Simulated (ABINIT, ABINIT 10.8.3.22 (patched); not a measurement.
**How slowly RPA converges: KMgH3 (Pm-3m)**

Aim: the RPA correlation energy of KMgH3 (Pm-3m) as bands and response cutoff rise.

Calculated with ABINIT 10.8.3.22 (patched build); LDA and many-body steps on it, plane waves.

## 1. The structure

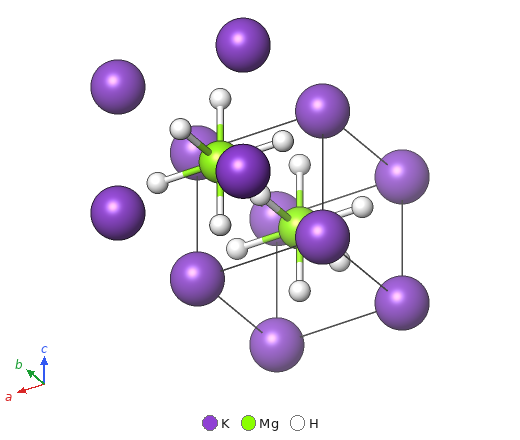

The cell as given, from a free direction (potassium purple, magnesium green, hydrogen white). 1×2×1 cells are drawn. Some periodic images of atoms are drawn too.

The cell and positions come from the Crystallography Open Database and are kept as given unless a step says otherwise.

## 2. Empty states on the mesh, 2×2×2 mesh, 225 bands

This step: ABINIT 10.8.3.22 (patched build); DFT, LDA, plane waves, norm-conserving pseudopotentials.

The sums over transitions need many empty states on a uniform mesh; this step solves for them.

Input file run.abi:

```
acell 3*1.0 Angstrom
rprim 
  4.025000000000 0.000000000000 0.000000000000
  0.000000000000 4.025000000000 0.000000000000
  0.000000000000 0.000000000000 4.025000000000
ntypat 3
znucl 19 12 1
natom 5
typat 1 2 3 3 3
xred 
  0.000000000000 0.000000000000 0.000000000000
  0.500000000000 0.500000000000 0.500000000000
  0.000000000000 0.500000000000 0.500000000000
  0.500000000000 0.000000000000 0.500000000000
  0.500000000000 0.500000000000 0.000000000000
pp_dirpath "pseudos"
pseudos "K.upf, Mg.upf, H.upf"
ecut 38
ngkpt 2 2 2
nshiftk 1
shiftk 0 0 0
kptopt 1
chksymbreak 0
iscf -2
irdden 1
istwfk *1
nband 225
nbdbuf 20
tolwfr 1e-09
nstep 60
prtvol 0
indata_prefix "in"
outdata_prefix "out"
tmpdata_prefix "tmp"
```

On the command line:

```
> abinit run.abi > log
```

Numbers of over 12 decimals in the logs are rounded to 6 here.

The log of the run:

```text
.Version 10.8.3.22 of ABINIT. v10.8.2 released Aug 2026.

 Symmetries : space group Pm -3 m (#221); Bravais cP (primitive cubic)
[... echo of the input left out ...]
== DATASET  1 ==================================================================
-   mpi_nproc: 1, omp_nthreads: -1 (-1 if OMP is not activated)

--- !DatasetInfo
iteration_state: {dtset: 1, }
dimensions: {natom: 5, nkpt: 4, mband: 225, nsppol: 1, nspinor: 1, nspden: 1, mpw: 4950, }
cutoff_energies: {ecut:  38.0, pawecutdg:  -1.0, }
electrons: {nelect:   2.20000000E+01, charge:   0.00000000E+00, occopt:   1.00000000E+00, tsmear:   1.00000000E-02, }

 Real(R)+Recip(G) space primitive vectors, cartesian coordinates (Bohr,Bohr^-1):
 R(1)=  7.6061477  0.0000000  0.0000000  G(1)=  0.1314726  0.0000000  0.0000000
 R(2)=  0.0000000  7.6061477  0.0000000  G(2)=  0.0000000  0.1314726  0.0000000
 R(3)=  0.0000000  0.0000000  7.6061477  G(3)=  0.0000000  0.0000000  0.1314726
 Unit cell volume ucvol=  4.4004213E+02 bohr^3
 Angles (23,13,12)=  9.00000000E+01  9.00000000E+01  9.00000000E+01 degrees

 getcut: wavevector=  0.0000  0.0000  0.0000  ngfft=  45  45  45
         ecut(hartree)=     38.000   => boxcut(ratio)=   2.08464

--- Pseudopotential description ------------------------------------------------
- K Generated using ONCVPSP code by D. R. Hamann
- 19.00000   9.00000  180309                  znucl, zion, pspdat
12 -1012 2 -1 2170                            pspcod,pspxc,lmax,lloc,mmax
     nproj     2     2     2
  pspatm : epsatm=    8.21740868
         --- l  ekb(1:nproj) -->
             0   10.940065    0.829722
             1    4.437415    0.568178
             2   -3.386874   -1.066382
 pspatm: atomic psp has been read  and splines computed

- Mg Generated using ONCVPSP code by D. R. Hamann
- 12.00000  10.00000  180309                  znucl, zion, pspdat
12 -1012 1 -1 1510                            pspcod,pspxc,lmax,lloc,mmax
     nproj     2     2     0
  pspatm : epsatm=    9.23542517
         --- l  ekb(1:nproj) -->
[...]
pspatm: atomic psp has been read  and splines computed

- H Generated using ONCVPSP code by D. R. Hamann
-  1.00000   1.00000  180309                  znucl, zion, pspdat
12 -1012 1 -1 1180                            pspcod,pspxc,lmax,lloc,mmax
     nproj     2     1     0
  pspatm : epsatm=    0.35439867
         --- l  ekb(1:nproj) -->
[...]
1   -0.275071
 pspatm: atomic psp has been read  and splines computed

--------------------------------------------------------------------------------

================================================================================
 prteigrs : about to open file out_EIG
 Non-SCF case, kpt    1 (  0.00000  0.00000  0.00000), residuals and eigenvalues=
  6.26E-10  3.51E-10  3.44E-10  2.31E-10  1.98E-10  2.32E-10  3.08E-10  9.77E-10
  1.19E-10  7.97E-11  3.40E-10  7.28E-11  8.21E-11  1.17E-10  2.64E-10  3.58E-10
  1.52E-10  2.54E-10  3.70E-10  8.65E-11  3.02E-11  7.02E-11  5.32E-10  3.29E-10
[...]
9.70E-05
 -2.6408E+00 -1.4436E+00 -1.4436E+00 -1.4436E+00 -9.8901E-01 -3.8838E-01
 -3.8838E-01 -3.8838E-01 -1.3851E-01  5.0327E-02  5.0327E-02  2.7012E-01
  2.7012E-01  2.7012E-01  3.5639E-01  3.5639E-01  3.8910E-01  3.8910E-01
[...]
4.2884E+00  4.3067E+00  4.3067E+00  4.3067E+00  4.3498E+00  4.3740E+00
  4.3920E+00  4.3920E+00  4.3920E+00  4.4146E+00  4.4147E+00  4.4584E+00
[...]
prteigrs : prtvol=0 or 1, do not print more k-points.

--- !ResultsGS
iteration_state: {dtset: 1, }
comment   : Summary of ground state results
lattice_vectors:
- [  7.6061477,   0.0000000,   0.0000000, ]
- [  0.0000000,   7.6061477,   0.0000000, ]
- [  0.0000000,   0.0000000,   7.6061477, ]
lattice_lengths: [   7.60615,    7.60615,    7.60615, ]
lattice_angles: [ 90.000,  90.000,  90.000, ] # degrees, (23, 13, 12)
lattice_volume:   4.4004213E+02
convergence: {deltae:  0.000E+00, res2:  0.000E+00, residm:  9.908E-10, diffor:  0.000E+00, }
etotal    :  -9.09794901E+01
entropy   :   0.00000000E+00
fermie    :   6.84931933E-02
cartesian_stress_tensor: null
pressure_GPa: null
xred      :
- [  0.0000E+00,   0.0000E+00,   0.0000E+00,  K]
- [  5.0000E-01,   5.0000E-01,   5.0000E-01, Mg]
- [  0.0000E+00,   5.0000E-01,   5.0000E-01,  H]
- [  5.0000E-01,   0.0000E+00,   5.0000E-01,  H]
- [  5.0000E-01,   5.0000E-01,   0.0000E+00,  H]
cartesian_forces: null
force_length_stats: {min: null, max: null, mean: null, }

 Integrated electronic density in atomic spheres:
 ------------------------------------------------
 Atom  Sphere_radius  Integrated_density
[...]
================================================================================

 ----iterations are completed or convergence reached----

 Mean square residual over all n,k,spin=   30.883E-11; max=  99.075E-11
 reduced coordinates (array xred) for    5 atoms
[...]
0.500000000000      0.000000000000      0.500000000000
       0.500000000000      0.500000000000      0.000000000000

 cartesian coordinates (angstrom) at end:
    1      0.000000     0.000000     0.000000
    2      2.012500     2.012500     2.012500
    3      0.000000     2.012500     2.012500
    4      2.012500     0.000000     2.012500
    5      2.012500     2.012500     0.000000
 length scales=  1.889726125908  1.889726125908  1.889726125908 bohr
              =  1.000000000000  1.000000000000  1.000000000000 angstroms
 prteigrs : about to open file out_EIG
 Eigenvalues (hartree) for nkpt=   4  k points:
 kpt#   1, nband=225, wtk=  0.12500, kpt=  0.0000  0.0000  0.0000 (reduced coord)
[...]
4.27344    4.27344    4.28838    4.30674    4.30674    4.30674    4.34976    4.37401
   4.39200    4.39200    4.39203    4.41463    4.41467    4.45844    4.45886    4.46369
   4.46821
 prteigrs : prtvol=0 or 1, do not print more k-points.

== END DATASET(S) ==============================================================
================================================================================

 -outvars: echo values of variables after computation  --------
            nband         225
             nkpt           4
          spgroup         221
 [... the other variables as echoed above ...]

 Calculation completed.
```

Elapsed: 2.9 min, on 1 MPI rank of Arm Neoverse V1, shared host; peak memory 0.16 GiB.

Numbers from this step:

| Quantity | Value |
| --- | --- |
| gap | 2.048 eV |
| k of the valence top | 0.5, 0, 0 |
| k of the conduction bottom | 0.5, 0.5, 0.5 |
| least direct gap | 4.216 eV |
| k points computed | 4 |
| lowest point of the top converged band, above the valence top | 111.7787 eV |

On this mesh the gap is 2.048 eV.

The density comes from a self-consistent run that is not shown.

## 3. RPA energy: 2×2×2 mesh, 42 bands, screening to 43.5 eV

The RPA dielectric matrix is built and inverted for each q.

This step: RPA screening on LDA, plane waves, norm-conserving pseudopotentials.

Changes to run.abi since step 2:

```diff
@@ -23,10 +23,15 @@
 chksymbreak 0
-iscf -2
-irdden 1
 istwfk *1
-nband 225
-nbdbuf 20
-tolwfr 1e-09
-nstep 60
-prtvol 0
+occopt 1
+irdwfk 1
+optdriver 3
+nband 42
+ecuteps 1.6
+inclvkb 2
+awtr 1
+symchi 1
+gwcalctyp 1
+nfreqre 0
+nfreqim 8
+gwrpacorr 1
 indata_prefix "in"
```

On the command line:

```
> abinit run.abi > log
```

The log of the run:

```text
.Version 10.8.3.22 of ABINIT. v10.8.2 released Aug 2026.

 Symmetries : space group Pm -3 m (#221); Bravais cP (primitive cubic)
[... echo of the input left out ...]
== DATASET  1 ==================================================================
-   mpi_nproc: 1, omp_nthreads: -1 (-1 if OMP is not activated)

--- !DatasetInfo
iteration_state: {dtset: 1, }
dimensions: {natom: 5, nkpt: 4, mband: 42, nsppol: 1, nspinor: 1, nspden: 1, mpw: 4950, }
cutoff_energies: {ecut:  38.0, pawecutdg:  -1.0, }
electrons: {nelect:   2.20000000E+01, charge:   0.00000000E+00, occopt:   1.00000000E+00, tsmear:   1.00000000E-02, }

 SCREENING: Calculation of the susceptibility and dielectric matrices

 Based on a program developped by R.W. Godby, V. Olevano, G. Onida, and L. Reining.
 Incorporated in ABINIT by V. Olevano, G.-M. Rignanese, and M. Torrent.
.Using double precision arithmetic ; gwpc =  8

[... cell and pseudopotentials left out ...]
--------------------------------------------------------------------------------

 ==== K-mesh for the wavefunctions ====
 Number of points in the irreducible wedge :     4
[... list of points left out ...]
 Together with 48 symmetry operations and time-reversal symmetry
 yields     8 points in the full Brillouin Zone.

 ==== Q-mesh for the screening function ====
 Number of points in the irreducible wedge :     4
[... list of points left out ...]
 Together with 48 symmetry operations and time-reversal symmetry
 yields     8 points in the full Brillouin Zone.

 setmesh: FFT mesh size selected  =    25x   25x   25
          total number of points  =        15625

 vcoul_init : cutoff-mode = AUXILIARY_FUNCTION
 q-points for optical limit:   1
     1)      0.000010    0.000020    0.000030

- screening: taking advantage of time-reversal symmetry
- Maximum band index for partially occupied states nbvw = 11
- Remaining bands to be divided among processors   nbcw = 31
- Number of bands treated by each node ~31

 Number of electrons calculated from density =   22.0000; Expected =   22.0000
 average of density, n =  0.049995
 r_s =    1.6839
 omega_plasma =   21.5685 [eV]

 calculating chi0 at frequencies [eV] :
  1    0.000000E+00    0.000000E+00
  2    0.000000E+00    1.343289E+03
  3    0.000000E+00    2.404413E+02
[...]
8    0.000000E+00    3.079585E+00
  9    0.000000E+00    5.512287E-01

--------------------------------------------------------------------------------
  q-point number  1        q = ( 0.000000, 0.000000, 0.000000) [r.l.u.]
--------------------------------------------------------------------------------
[... chi0 elements left out ...]
  [... further frequencies ...]

 For q-point:  0.000010 0.000020 0.000030
  dielectric constant =   4.3795
  dielectric constant without local fields =   4.9122

  Average fulfillment of the sum rule on Im[epsilon] for q-point    1 :     41.85  [%]
[... wings left out ...]
  q-point number  2        q = ( 0.500000, 0.000000, 0.000000) [r.l.u.]
--------------------------------------------------------------------------------
[... chi0 elements left out ...]
  [... further frequencies ...]

  Average fulfillment of the sum rule on Im[epsilon] for q-point    2 :     49.59  [%]

 [... 2 further q-points ...]
```

Run time: 6 s. Hardware: 1 MPI rank; peak memory 0.16 GiB.

Numbers from this step:

* ε∞ with local fields, on this mesh, along the program's q direction: 4.380
* the same without local fields: 4.912
* plasma frequency: 21.57 eV
* plane waves in the screening matrix: 33
* RPA correlation energy: -6.428 eV

Local fields lower ε∞ by 11 %. On a Γ-centred mesh this coarse the value itself is usually too large, while a short band sum pulls it down.

## 4. RPA energy: 2×2×2 mesh, 79 bands, screening to 70.7 eV

Changes to run.abi since step 3:

```diff
@@ -27,4 +27,4 @@
 optdriver 3
-nband 42
-ecuteps 1.6
+nband 79
+ecuteps 2.6
 inclvkb 2
```

On the command line:

```
> abinit run.abi > log
```

The log of the run:

```text
.Version 10.8.3.22 of ABINIT. v10.8.2 released Aug 2026.

 Symmetries : space group Pm -3 m (#221); Bravais cP (primitive cubic)
[... echo of the input left out ...]
== DATASET  1 ==================================================================
-   mpi_nproc: 1, omp_nthreads: -1 (-1 if OMP is not activated)

--- !DatasetInfo
iteration_state: {dtset: 1, }
dimensions: {natom: 5, nkpt: 4, mband: 79, nsppol: 1, nspinor: 1, nspden: 1, mpw: 4950, }
cutoff_energies: {ecut:  38.0, pawecutdg:  -1.0, }
electrons: {nelect:   2.20000000E+01, charge:   0.00000000E+00, occopt:   1.00000000E+00, tsmear:   1.00000000E-02, }

 SCREENING: Calculation of the susceptibility and dielectric matrices

 Based on a program developped by R.W. Godby, V. Olevano, G. Onida, and L. Reining.
 Incorporated in ABINIT by V. Olevano, G.-M. Rignanese, and M. Torrent.
.Using double precision arithmetic ; gwpc =  8

[... cell and pseudopotentials left out ...]
--------------------------------------------------------------------------------

 ==== K-mesh for the wavefunctions ====
 Number of points in the irreducible wedge :     4
[...]
- Number of bands treated by each node ~68

 Number of electrons calculated from density =   22.0000; Expected =   22.0000
 average of density, n =  0.049995
 r_s =    1.6839
 omega_plasma =   21.5685 [eV]

 calculating chi0 at frequencies [eV] :
  1    0.000000E+00    0.000000E+00
  2    0.000000E+00    1.343289E+03
  3    0.000000E+00    2.404413E+02
[...]
8    0.000000E+00    3.079585E+00
  9    0.000000E+00    5.512287E-01

--------------------------------------------------------------------------------
  q-point number  1        q = ( 0.000000, 0.000000, 0.000000) [r.l.u.]
--------------------------------------------------------------------------------
[... chi0 elements left out ...]
  [... further frequencies ...]

 For q-point:  0.000010 0.000020 0.000030
  dielectric constant =   4.4011
  dielectric constant without local fields =   4.9209

  Average fulfillment of the sum rule on Im[epsilon] for q-point    1 :     56.18  [%]
[... wings left out ...]
  q-point number  2        q = ( 0.500000, 0.000000, 0.000000) [r.l.u.]
--------------------------------------------------------------------------------
[... chi0 elements left out ...]
  [... further frequencies ...]

  Average fulfillment of the sum rule on Im[epsilon] for q-point    2 :     60.91  [%]

 [... 2 further q-points ...]
```

The job ended after 11 s (1 MPI rank; peak memory 0.19 GiB).

This step gave:

| Property | Result |
| --- | --- |
| ε∞ with local fields, on this mesh, along the program's q direction | 4.401 |
| the same without local fields | 4.921 |
| plasma frequency | 21.57 eV |
| plane waves in the screening matrix | 81 |
| RPA correlation energy | -10.72 eV |

[end of part 1 of 2]

[Paths, hosts, dates, memory and timing lines, banners, echoed tables and standing remarks are left out of the program output.]

[Logs are printed without paths, hosts, clocks, repeated set-up lines and the standing remarks that a program may print on its own settings, such as how far it seeks lower states.]

[Runs of the session that timed out or met a known fault of the program may be left out.]

[Hosts, paths, dates, database ids (printed as entryN), source tags and the programs' standing remarks are cut or masked in the printed files.]

[G0W0 gaps are taken among the corrected bands and points alone; a level outside them can change the order at an edge.]

[Where the unnamed code stands beside ABINIT at settings called matched, ABINIT's density can come from a denser mesh and the files from another edition; pairs whose starting gaps differed by over 0.03 eV were left out, so agreement reads better than it is.]
